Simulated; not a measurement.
# Ca (Fm-3m): electron–phonon coupling and resistivity, part 2 of 3

The plan: relax Ca (Fm-3m), check its phonons, and, if the lattice is stable, compute its Eliashberg function and ρ(T).

DFT PBE, scalar-relativistic, plane waves, PAW; PAW set soft_1.

So far. Step 2 (Relaxation): The largest force is now zero by symmetry and the largest stress component 0.014 GPa, small enough for phonons. The relaxed cell has a = 5.524 Å (conventional setting).

**3. Coupling and resistivity: q 2×2×2, k 8×8×8, scattering 12×12×12**

Phonons, couplings and the Boltzmann equation in one run.

input.yaml reads:

```yaml
crystal:
  lattice:
    - [0.0, 2.7620523563, 2.7620523563]
    - [2.7620523563, 0.0, 2.7620523563]
    - [2.7620523563, 2.7620523563, 0.0]
  atoms:
    - { symbol: Ca, position: [0.0, 0.0, 0.0] }
kpoints:
  mp_grid: { grid: [8, 8, 8] }
hamiltonian:
  xc: pbe
  pseudopotentials: { kind: paw, paw: { folder: soft_1 } }
scf:
  occupations: { method: methfessel_paxton, width: 0.2 }
output:
  eigenvalues: true
phonons:
  method: dfpt
  qmesh: [2, 2, 2]
  temperatures: { t_max: 1000, t_step: 50 }
  qpath:
    path:
      - [[0.0, 0.0, 0.0], [0.5, 0.0, 0.5], [0.625, 0.25, 0.625]]
      - [[0.375, 0.375, 0.75], [0.0, 0.0, 0.0], [0.5, 0.5, 0.5], [0.5, 0.25, 0.75], [0.5, 0.0, 0.5]]
    npoints: 6
  electrical_resistivity:
    mesh: [12, 12, 12]
    temperatures: [20.0, 50.0, 80.0, 100.0, 150.0, 200.0, 273.0, 300.0, 400.0, 500.0, 600.0, 800.0]
  superconductivity: { mesh: [12, 12, 12] }
```

Command:

```sh
dft run input.yaml --threads 16 --pin off --max-ram 92160MiB --backend cuda --events-out ev --progress --plain --runs-dir out --max-vram 78GiB
```

Numbers of over 12 decimals in the logs are rounded to 6 here.

Log:

```text
[...]
Crystal: 1 atoms, lattice volume = 42.143 Å³
Basis set: ecut = 420 eV, 869 PW (Γ), exchange–correlation on 54×54×54 points (8 copies of the dense FFT grid, shifted against one another)
Bands: 9, of which v1, the nominal top of the filled ones, is band 5 counted from 1 (4 counted from 0)
Symmetry: 48 space group operations
k-points: 29 of 512
[...]
SCF iter   1: F=—  HF=-1816.858890 eV  |F-HF|=—  |Δ(HF+E_count)|=         —  Δρ=7.06e-3  dr2=1.83e-2  ethr=3.10e-3  ⟨swp⟩=4.6  Hψ=1960  notcnv=0
[...]
SCF iter   2: F=—  HF=-1816.860139 eV  |F-HF|=—  |Δ(HF+E_count)|=   1.25e-3  S|Δr|=    0.00e0  Δρ=4.43e-3  dr2=7.81e-3  ethr=1.83e-4  ⟨swp⟩=1.0  Hψ=494  notcnv=0
[...]
SCF iter   7: F=-1816.862788 eV  HF=-1816.862788 eV  |F-HF|=6.82e-13  |Δ(HF+E_count)|=  1.11e-10  S|Δr|=    0.00e0  Δρ=9.47e-8  dr2=1.21e-12  ethr=1.00e-12  ⟨swp⟩=5.7  Hψ=1150  notcnv=0
SCF 1 converged in 7 iterations: F = -1816.862788 eV  dr2 = 1.21e-12
[...]
NSCF: frozen V_eff on 29 k-points, pencils in batches of 32, up to order 36
[...]
NSCF: frozen V_eff on 29 k-points
[...]
DFPT response loops at q = (0, 0, 0) (fractional): preconditioner auto → Kerker (q_TF=auto, 2.147 Å⁻¹) (partly filled bands, converged f_vac=0.000); β = 1.00, the filter's whole step (`scf.mixing.beta` (0.50) is not read by the response loops under this deck's `scf.mixing.preconditioner`; to damp them name `kerker` or `kerker_dos`, under which they read `scf.mixing.beta`, and type it under 1.00, their step now; both keys bind the ground state too); Anderson in place of MSR1; while a model of the screening serves, it and β = 1 on shorter waves in the place of filter and β
[...]
SCF iter   1: F=—  HF=-1816.858890 eV  |F-HF|=—  |Δ(HF+E_count)|=         —  Δρ=7.06e-3  dr2=1.83e-2  ethr=3.10e-3  ⟨swp⟩=4.6  Hψ=1960  notcnv=0
[...]
SCF iter   7: F=-1816.862788 eV  HF=-1816.862788 eV  |F-HF|=0.00e0  |Δ(HF+E_count)|=  6.09e-11  S|Δr|=    0.00e0  Δρ=9.46e-8  dr2=1.21e-12  ethr=1.00e-12  ⟨swp⟩=3.0  Hψ=668  notcnv=0
SCF 2 converged in 7 iterations: F = -1816.862788 eV  dr2 = 1.21e-12
[...]
SCF converged after 7 iterations
[...]
800.00      2.0570e1              no      2.0570e1      2.0570e1      2.0570e1        2.2899e1          2.2794e1
  mean free path at 20 K (of a tensor a third of its trace): 3653 nm by what each carries, 2762 by the Fermi surface alone
  Hall coefficient in a weak field at 20 K (a third of the trace): -1.857e-10 m³/C (as a tensor it moves by 14.6 % between the two finest meshes); by each state's relaxation time: -3.054e-10 m³/C; by a constant relaxation time: -4.203e-10 m³/C
[...]
the resistivity times a path that all electrons share, by the Fermi surface of the deck's mesh alone (a third of the trace): 1.394e-15 Ω·m²
  not converged in the mesh (λ; λ_tr; the resistivity at 50 K by 41.30 %; the resistivity at 80 K by 44.95 %; the resistivity at 100 K by 45.48 %; the resistivity at 150 K by 46.00 %; the resistivity at 200 K by 46.28 %; the resistivity at 273 K by 46.18 %; the resistivity at 300 K by 45.89 %; the resistivity at 400 K by 44.06 %; the resistivity at 500 K by 41.92 %; the resistivity at 600 K by 39.58 %; the resistivit [...]
  vibrations of 8 cells: unjudged by the run; compare a larger repeat
  the changes of the potential over all sites missed a rigid shift's by 0.00 % (the site terms' by 0.01 %)
  between the force constants' wavevectors the phonons are obtained by Fourier interpolation alone: along a vector of fewer than three repeats the shortest translation of the supercell is 7.812 Å, and under 9.765 Å the phonon self-energy is left out by default: enlarge phonons.supercell (under dfpt, phonons.qmesh)
--- Superconductivity: potentials and phonons of a 2×2×2 supercell ---
           mesh         λ    ħω_log (meV)  μ* declared at (meV)
       12×12×12    0.1402          12.236               14.228
          6×6×6    0.1251          13.189               14.546
          3×3×3    0.1147          14.588               15.471
  λ by the species' shares of the modes' patterns: Ca 0.1402
  with the Fermi level up to 20.6 meV (the hardest mode) off, states and modes as they are: density of states 0.6970 to 0.7396 /eV of one spin and cell, λ 0.1315 to 0.1446
  transition temperature on the deck's mesh (K), isotropic and anisotropic, restricted to the Fermi surface (FSR) and over the full bandwidth (FBW), and the last with the density of states resolved in a narrower window:
        μ*   McMillan   Allen–Dynes      iso. FSR      iso. FBW    aniso. FSR    aniso. FBW  narrow window
      0.08      0.000         0.000    none_found    none_found    none_found    none_found     none_found
      0.10      0.000         0.000    none_found    none_found    none_found    none_found     none_found
      0.12      0.000         0.000    none_found    none_found    none_found    none_found     none_found
      0.13          -             -    none_found    none_found    none_found    none_found     none_found
      0.14          -             -    none_found    none_found    none_found    none_found     none_found
      0.16          -             -    none_found    none_found    none_found    none_found     none_found
      0.20          -             -    none_found    none_found    none_found    none_found     none_found
  none_found: no transition down to 0.1 K
  isotope coefficients −∂ln Tc/∂ln M under μ* = 0.13, the force constants as they are, of the isotropic transitions restricted to the Fermi surface and over the full bandwidth: Ca - and -
  not converged in the mesh (λ): between neighbouring meshes, the two finest first, λ moves by 10.78 % and 8.31 % and the anisotropic transition temperature over the full bandwidth at μ* = 0.13 by nothing (neither mesh has one) and nothing (neither mesh has one); converged means that the two finest part by at most 2.00 % and 5.00 %
  vibrations of 8 cells: unjudged by the run; compare a larger repeat
[...]
```

Wall time 6.8 s (1 × NVIDIA GB200 with 16 threads of Arm Neoverse V2, shared host); peak memory 1.4 GiB.

This step gave:

| Item | Value |
| --- | --- |
| zero point energy | 0.02072 eV/cell |
| share of imaginary modes in the plain interpolation between solved wavevectors | 0 |
| highest frequency, solved or plainly interpolated | 166.0 cm⁻¹ |
| Debye temperature (second moment) | 214 K |
| resistivity at 300 K | 8.407 μΩ cm |
| coupling constant λ | 0.1402 |
| density of states at the Fermi level | 0.7303 states/eV a spin and cell |
| log mean phonon energy ħω_log | 12.24 meV |
| transport coupling constant λ_tr | 0.1308, 0.1308, 0.1308 (xx, yy, zz) |
| Drude plasma energy | 4.06, 4.06, 4.06 eV (xx, yy, zz) |
| resistivity times mean free path | 13.94, 13.94, 13.94 × 10⁻¹⁶ Ω m² (xx, yy, zz) |
| second-moment phonon energy ħω₂ | 14.23 meV |
| coupling λ by branch | 0.03, 0.022, 0.0883 (branches by rank of frequency) |

The Eliashberg function α²F has structure finer than the step of the table below, so its rows give means over 2 meV, whole bins alone (the curve runs from 0.08 to 20.5 meV). Peaks (meV: height): α²F 18.4: 0.367; α²F tr 18.4: 0.268.

Eliashberg function α²F against phonon energy; means over each step:

```tsv
phonon energy (meV)	α²F	α²F tr
2	0.00104	9.2e-4
4	0.00686	0.00836
6	0.0143	0.0204
8	0.0207	0.0285
10	0.0311	0.0356
12	0.0451	0.0449
14	0.0610	0.0537
16	0.0891	0.0664
18	0.188	0.134
```

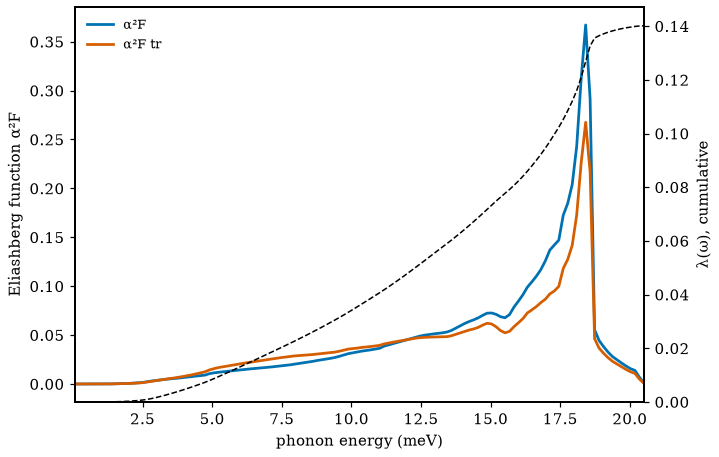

Eliashberg function α²F against phonon energy. The dashed line is the running λ.

By its own test the run is not converged in the mesh. λ = 0.140 and 8.41 μΩ cm at 300 K. The run's own test puts 46 % between its two finest meshes on the component of the resistivity at 300 K that moves most, so it is not converged. By the run's own test λ moves by 11 % between its two finest scattering meshes.

**4. Resistivity: q 3×3×3, k 9×9×9, scattering 12×12×12**

The next rung changes the q mesh, which sets the reach of the force constants and couplings; the k mesh of the density and its response; the phonon self-energy between the q points, now taken in.

Edit input.yaml of step 3 so:

```diff
@@ -8,3 +8,3 @@
 kpoints:
-  mp_grid: { grid: [8, 8, 8] }
+  mp_grid: { grid: [9, 9, 9] }
 hamiltonian:
@@ -18,3 +18,3 @@
   method: dfpt
-  qmesh: [2, 2, 2]
+  qmesh: [3, 3, 3]
   temperatures: { t_max: 1000, t_step: 50 }
```

Log:

```text
[...]
Crystal: 1 atoms, lattice volume = 42.143 Å³
Basis set: ecut = 420 eV, 869 PW (Γ), exchange–correlation on 54×54×54 points (8 copies of the dense FFT grid, shifted against one another)
Bands: 9, of which v1, the nominal top of the filled ones, is band 5 counted from 1 (4 counted from 0)
Symmetry: 48 space group operations
k-points: 35 of 729
[...]
0.13          -             -    none_found    none_found    none_found    none_found     none_found
      0.14          -             -    none_found    none_found    none_found    none_found     none_found
      0.16          -             -    none_found    none_found    none_found    none_found     none_found
      0.20          -             -    none_found    none_found    none_found    none_found     none_found
  none_found: no transition down to 0.1 K
[...]
vibrations of 27 cells: unjudged by the run; compare a larger repeat
[...]
[key lines of the parts left out:]
SCF converged after 7 iterations
```

The job ended after 9.3 s (1 × NVIDIA GB200 with 16 threads; peak memory 1.8 GiB).

This step gave:

```yaml
zero_point_energy: 0.02080 eV/cell
highest_frequency_solved_or_plainly_interpolated: 170.9 cm⁻¹
debye_temperature_second_moment: 216 K
resistivity_at_300_k: 8.393 μΩ cm
coupling_constant_lambda: 0.1349
density_of_states_at_the_fermi_level: 0.7314 states/eV a spin and cell
log_mean_phonon_energy_omega_log: 12.13 meV
transport_coupling_constant_lambda_tr: 0.1305, 0.1305, 0.1305 (xx, yy, zz)
drude_plasma_energy: 4.055, 4.055, 4.055 eV (xx, yy, zz)
resistivity_times_mean_free_path: 13.95, 13.95, 13.95 × 10⁻¹⁶ Ω m² (xx, yy, zz)
second_moment_phonon_energy_omega: 14.29 meV
coupling_lambda_by_branch: 0.039, 0.0231, 0.0728 (branches by rank of frequency)
```

Phonon-limited, linearised Boltzmann equation on a 12x12x12 mesh. Table of resistivity, along x by temperature:

```tsv
temperature (K)	resistivity, along x (μΩ cm)
20	0.0543
50	0.707
80	1.74
100	2.43
150	4.07
200	5.58
273	7.65
300	8.39
400	11.1
500	13.6
600	16.0
800	20.5
```

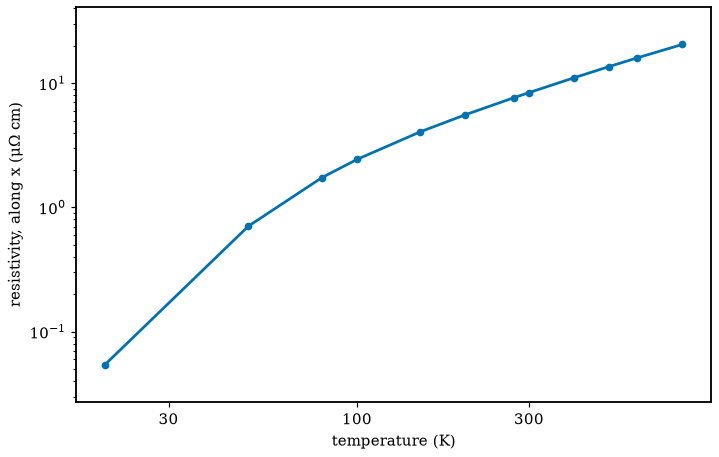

Resistivity, along x, plotted against temperature.

By its own test the run is not converged in the mesh. λ = 0.135 and 8.39 μΩ cm at 300 K, against 0.140 and 8.41 in the run with q 2×2×2, k 8×8×8, scattering 12×12×12 (-3.8 % and -0.2 %). By the run's own test λ moves by 11 % between its two finest scattering meshes.

**5. Resistivity: q 4×4×4, k 12×12×12, scattering 16×16×16**

The next rung changes the q mesh, which sets the reach of the force constants and couplings; the k mesh of the density and its response; the scattering mesh, which samples the Fermi surface.

input.yaml, the sections that differ from step 4:

```yaml
kpoints:
  mp_grid: { grid: [12, 12, 12] }
phonons:
  method: dfpt
  qmesh: [4, 4, 4]
  temperatures: { t_max: 1000, t_step: 50 }
  qpath:
    path:
      - [[0.0, 0.0, 0.0], [0.5, 0.0, 0.5], [0.625, 0.25, 0.625]]
      - [[0.375, 0.375, 0.75], [0.0, 0.0, 0.0], [0.5, 0.5, 0.5], [0.5, 0.25, 0.75], [0.5, 0.0, 0.5]]
    npoints: 6
  electrical_resistivity:
    mesh: [16, 16, 16]
    temperatures: [20.0, 50.0, 80.0, 100.0, 150.0, 200.0, 273.0, 300.0, 400.0, 500.0, 600.0, 800.0]
  superconductivity: { mesh: [16, 16, 16] }
# crystal, hamiltonian, scf, output: as in step 4
```

Log:

```text
[...]
Crystal: 1 atoms, lattice volume = 42.143 Å³
Basis set: ecut = 420 eV, 869 PW (Γ), exchange–correlation on 54×54×54 points (8 copies of the dense FFT grid, shifted against one another)
Bands: 9, of which v1, the nominal top of the filled ones, is band 5 counted from 1 (4 counted from 0)
Symmetry: 48 space group operations
k-points: 72 of 1728
[...]
0.13          -             -    none_found    none_found    none_found    none_found     none_found
      0.14          -             -    none_found    none_found    none_found    none_found     none_found
      0.16          -             -    none_found    none_found    none_found    none_found     none_found
      0.20          -             -    none_found    none_found    none_found    none_found     none_found
  none_found: no transition down to 0.1 K
[...]
vibrations of 64 cells: unjudged by the run; compare a larger repeat
[...]
[key lines of the parts left out:]
SCF converged after 7 iterations
```

It took 17 s on 1 × NVIDIA GB200 with 16 threads; peak memory 2.8 GiB.

Numbers from this step:

* zero point energy: 0.02074 eV/cell
* highest frequency, solved or plainly interpolated: 164.9 cm⁻¹
* Debye temperature (second moment): 215 K
* resistivity at 300 K: 8.245 μΩ cm
* coupling constant λ: 0.1252
* density of states at the Fermi level: 0.6873 states/eV a spin and cell
* log mean phonon energy ħω_log: 11.42 meV
* transport coupling constant λ_tr: 0.124, 0.124, 0.124 (xx, yy, zz)
* Drude plasma energy: 4.102, 4.102, 4.102 eV (xx, yy, zz)
* resistivity times mean free path: 13.78, 13.78, 13.78 × 10⁻¹⁶ Ω m² (xx, yy, zz)
* second-moment phonon energy ħω₂: 13.91 meV
* coupling λ by branch: 0.0382, 0.022, 0.065 (branches by rank of frequency)

The Eliashberg function α²F has structure finer than the step of the table below, so its rows give means over 2 meV, whole bins alone (the curve runs from 0.08 to 20.4 meV). Peaks (meV: height): α²F 18.8: 0.311; α²F tr 18.8: 0.225.

The Eliashberg function α²F by phonon energy; means over each step:

```tsv
phonon energy (meV)	α²F	α²F tr
2	0.00196	0.00150
4	0.00859	0.0109
6	0.0161	0.0252
8	0.0205	0.0306
10	0.0264	0.0321
12	0.0381	0.0388
14	0.0426	0.0389
16	0.0707	0.0527
18	0.160	0.116
```

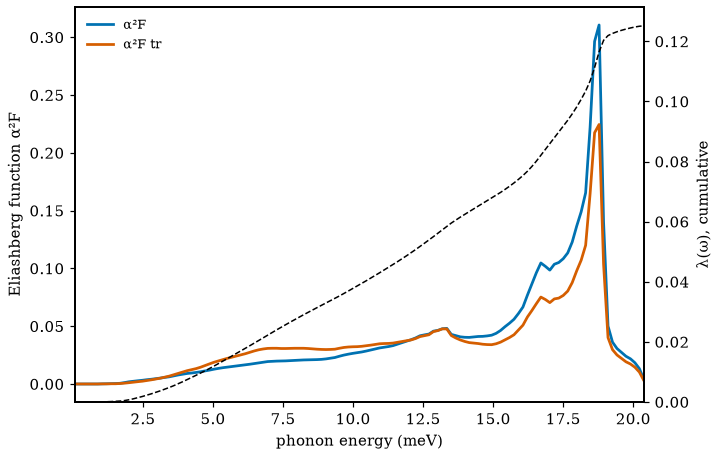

Eliashberg function α²F against phonon energy. The dashed line is the running λ.

By its own test the run is not converged in the mesh. λ = 0.125 and 8.24 μΩ cm at 300 K, against 0.135 and 8.39 in the run with q 3×3×3, k 9×9×9, scattering 12×12×12 (-7.2 % and -1.8 %). By the run's own test λ moves by 21 % between its two finest scattering meshes.

**6. Coupling and resistivity: q 4×4×4, k 16×16×16, scattering 24×24×24**

The next rung changes the k mesh of the density and its response; the scattering mesh, which samples the Fermi surface.

Edit input.yaml of step 5 so:

```diff
@@ -8,3 +8,3 @@
 kpoints:
-  mp_grid: { grid: [12, 12, 12] }
+  mp_grid: { grid: [16, 16, 16] }
 hamiltonian:
@@ -26,4 +26,4 @@
   electrical_resistivity:
-    mesh: [16, 16, 16]
+    mesh: [24, 24, 24]
     temperatures: [20.0, 50.0, 80.0, 100.0, 150.0, 200.0, 273.0, 300.0, 400.0, 500.0, 600.0, 800.0]
-  superconductivity: { mesh: [16, 16, 16] }
+  superconductivity: { mesh: [24, 24, 24] }
```

Log:

```text
[...]
Crystal: 1 atoms, lattice volume = 42.143 Å³
Basis set: ecut = 420 eV, 869 PW (Γ), exchange–correlation on 54×54×54 points (8 copies of the dense FFT grid, shifted against one another)
Bands: 9, of which v1, the nominal top of the filled ones, is band 5 counted from 1 (4 counted from 0)
Symmetry: 48 space group operations
k-points: 145 of 4096
[...]
0.13      0.000         0.000    none_found    none_found    none_found    none_found     none_found
      0.14          -             -    none_found    none_found    none_found    none_found     none_found
      0.16          -             -    none_found    none_found    none_found    none_found     none_found
      0.20          -             -    none_found    none_found    none_found    none_found     none_found
  none_found: no transition down to 0.1 K
[...]
vibrations of 64 cells: unjudged by the run; compare a larger repeat
[...]
[key lines of the parts left out:]
SCF converged after 7 iterations
```

Wall time 27 s (1 × NVIDIA GB200 with 16 threads); peak memory 2.8 GiB.

This step gave:

```yaml
zero_point_energy: 0.02075 eV/cell
highest_frequency_solved_or_plainly_interpolated: 165 cm⁻¹
resistivity_at_300_k: 8.601 μΩ cm
coupling_constant_lambda: 0.144
density_of_states_at_the_fermi_level: 0.7922 states/eV a spin and cell
log_mean_phonon_energy_omega_log: 11.79 meV
transport_coupling_constant_lambda_tr: 0.1399, 0.1399, 0.1399 (xx, yy, zz)
drude_plasma_energy: 4.211, 4.211, 4.211 eV (xx, yy, zz)
resistivity_times_mean_free_path: 12.6, 12.6, 12.6 × 10⁻¹⁶ Ω m² (xx, yy, zz)
second_moment_phonon_energy_omega: 14.17 meV
coupling_lambda_by_branch: 0.0395, 0.0232, 0.0814 (branches by rank of frequency)
```

By its own test the run is not converged in the mesh. λ = 0.144 and 8.60 μΩ cm at 300 K, against 0.125 and 8.24 in the run with q 4×4×4, k 12×12×12, scattering 16×16×16 (+15.0 % and +4.3 %).

**7. Resistivity: q 6×6×6, k 18×18×18, scattering 32×32×32**

The next rung changes the q mesh, which sets the reach of the force constants and couplings; the k mesh of the density and its response; the scattering mesh, which samples the Fermi surface.

input.yaml, the sections that differ from step 6:

```yaml
kpoints:
  mp_grid: { grid: [18, 18, 18] }
phonons:
  method: dfpt
  qmesh: [6, 6, 6]
  temperatures: { t_max: 1000, t_step: 50 }
  qpath:
    path:
      - [[0.0, 0.0, 0.0], [0.5, 0.0, 0.5], [0.625, 0.25, 0.625]]
      - [[0.375, 0.375, 0.75], [0.0, 0.0, 0.0], [0.5, 0.5, 0.5], [0.5, 0.25, 0.75], [0.5, 0.0, 0.5]]
    npoints: 6
  electrical_resistivity:
    mesh: [32, 32, 32]
    temperatures: [20.0, 50.0, 80.0, 100.0, 150.0, 200.0, 273.0, 300.0, 400.0, 500.0, 600.0, 800.0]
  superconductivity: { mesh: [32, 32, 32] }
# crystal, hamiltonian, scf, output: as in step 6
```

Log:

```text
[...]
Crystal: 1 atoms, lattice volume = 42.143 Å³
Basis set: ecut = 420 eV, 869 PW (Γ), exchange–correlation on 54×54×54 points (8 copies of the dense FFT grid, shifted against one another)
Bands: 9, of which v1, the nominal top of the filled ones, is band 5 counted from 1 (4 counted from 0)
Symmetry: 48 space group operations
k-points: 195 of 5832
[...]
0.13          -             -    none_found    none_found    none_found    none_found     none_found
      0.14          -             -    none_found    none_found    none_found    none_found     none_found
      0.16          -             -    none_found    none_found    none_found    none_found     none_found
      0.20          -             -    none_found    none_found    none_found    none_found     none_found
  none_found: no transition down to 0.1 K
[...]
vibrations of 216 cells: unjudged by the run; compare a larger repeat
[...]
[key lines of the parts left out:]
SCF converged after 7 iterations
```

Elapsed: 73 s, on 1 × NVIDIA GB200 with 16 threads; peak memory 7 GiB.

Numbers from this step:

| Property | Result |
| --- | --- |
| zero point energy | 0.02076 eV/cell |
| highest frequency, solved or plainly interpolated | 165.1 cm⁻¹ |
| resistivity at 300 K | 8.54 μΩ cm |
| coupling constant λ | 0.1369 |
| density of states at the Fermi level | 0.7686 states/eV a spin and cell |
| log mean phonon energy ħω_log | 11.83 meV |
| transport coupling constant λ_tr | 0.1333, 0.1333, 0.1333 (xx, yy, zz) |
| Drude plasma energy | 4.223, 4.223, 4.223 eV (xx, yy, zz) |
| resistivity times mean free path | 12.52, 12.52, 12.52 × 10⁻¹⁶ Ω m² (xx, yy, zz) |
| second-moment phonon energy ħω₂ | 14.23 meV |
| coupling λ by branch | 0.0382, 0.0221, 0.0767 (branches by rank of frequency) |

By its own test the run is not converged in the mesh. λ = 0.137 and 8.54 μΩ cm at 300 K, against 0.144 and 8.60 in the run with q 4×4×4, k 16×16×16, scattering 24×24×24 (-4.9 % and -0.7 %).

(Continued in part 3 of 3.)

[Logs are printed without paths, hosts, clocks, repeated set-up lines and the standing remarks that a program may print on its own settings, such as how far it seeks lower states.]

[Hosts, paths, dates, database ids (printed as entryN), source tags and the programs' standing remarks are cut or masked in the printed files.]
